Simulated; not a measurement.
The system is EuAs2Rh2, space group I4/mmm.

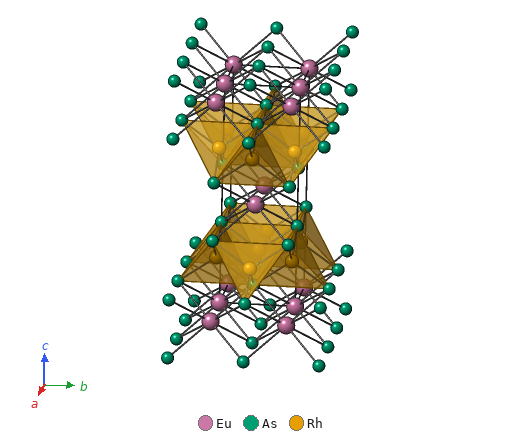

The structure (europium pink, arsenic teal, rhodium orange). 2×1×1 conventional cells are drawn. Some periodic images of atoms are drawn too.

```
Eu As Rh
1.0
    -2.00874    2.00874    5.96354
     2.00874   -2.00874    5.96354
     2.00874    2.00874   -5.96354
Eu As Rh
1 2 2
Direct
  0.00000 0.00000 0.00000
  0.63255 0.63255 0.00000
  0.36745 0.36745 0.00000
  0.75000 0.25000 0.50000
  0.25000 0.75000 0.50000
```

Level of theory: LDA with U = 7.8 eV on Eu f; plane-wave spin-polarised DFT, collinear, default PAW files, self-consistent single point. Settings: cutoff 420 eV, 16×16×16 k-mesh, Fermi-Dirac occupations, smearing width 0.15 eV, search for lower states off, initial order ferro +, supercell matrix ([1, 0, 0], [0, 1, 0], [0, 0, 1]), start orbitals atoms, PAW set soft 2, starting moments 7 0 0 0 0 μB. The run is spin-polarised. Functional: LDA with U = 7.8 eV on Eu f. The cell is a computed entry of a database, at its computed volume; whether it is the phase that this substance takes at low temperature was not checked, so the results belong to this structure alone. The program's own search for lower states was off in the run that this rests on. The 4f shell is half filled, so it carries no orbital moment to first order.

**Question.** What does the calculation give for the site moment?

By Hund's rule a half-filled 4f shell holds seven parallel spins, so Eu carries about 7 μB. The site moments add up to 6.97 μB, near the cell's 7.17 μB; the rest lies between the atoms. Symmetry leaves 3 kinds of site among the 5 atoms, and equivalent atoms carry values of equal size. Of the site moment by atom, the largest in size is 6.95 μB, on Eu1.

Site moment by atom:

```
atom  site moment (μB)
 Eu1              6.95
 As2             -0.01
 As3             -0.01
 Rh4              0.02
 Rh5              0.02
```

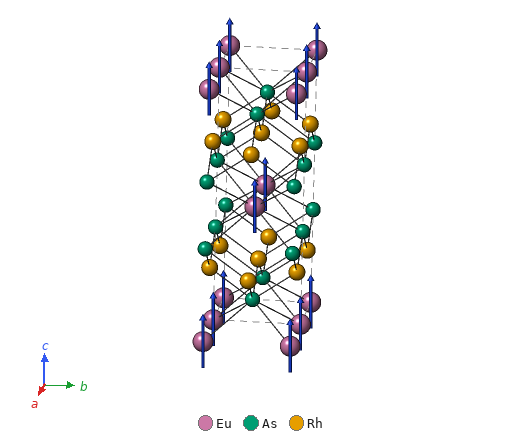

Site moment as arrows, the longest 6.95 μB. Up and down stand for the sign. Arrows give size and sign along the axis of quantisation, drawn up and down the page. 2×1×1 conventional cells are drawn.

Cost of the run (SCF, LDA+U, spin-polarised, EuAs2Rh2, 5 atoms, k-mesh 16×16×16, cutoff 420 eV): 1.8 min of wall time on 4 threads of Arm Neoverse V2, shared host.

[Logs and program files are shortened in this print: banners, set-up blocks, solver, clock and traceback lines can be left out without a mark of their own.]

[Logs are printed without paths, hosts, clocks, repeated set-up lines and the standing remarks that a program may print on its own settings, such as how far it seeks lower states.]

[Hosts, paths, dates, database ids (printed as entryN), source tags and the programs' standing remarks are cut or masked in the printed files.]

[Where a cell is said to come from a database of computed structures, the database is the Materials Project.]
